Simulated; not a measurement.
# The two refractive indices of BiTeI

BiTeI, trigonal, space group P3m1 (No. 156); a = 4.263 Å and c = 6.584 Å. The response was computed with LDA, for independent particles, on a mesh of 9 × 9 × 5 k-points with the bands interpolated in between.

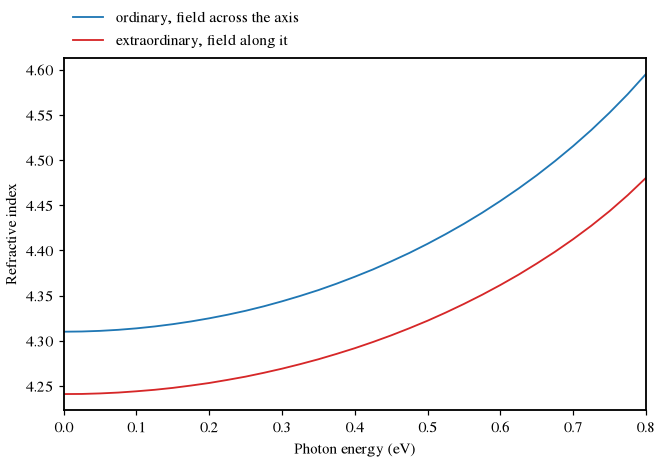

In this calculation the crystal is optically negative below the gap: light polarised along the optic axis sees the lower index, and the difference far below the gap is −0.069. At 0.8 eV, just below the smallest vertical gap of 0.96 eV, it is −0.115. The run leaves out local fields, which act differently on the two directions, so the difference may come out otherwise with them.

LDA as a rule gives too small a gap, while the missing spin–orbit coupling, sizeable for Bi, I and Te, as a rule widens it.

Run time: 54 s on 4 threads of Intel Xeon at 2.60GHz (Ice Lake), shared host (SCF, optical response and bands, LDA, BiTeI, 3 atoms, k-mesh 6×6×4, cutoff 420 eV, dense mesh 9×9×5).
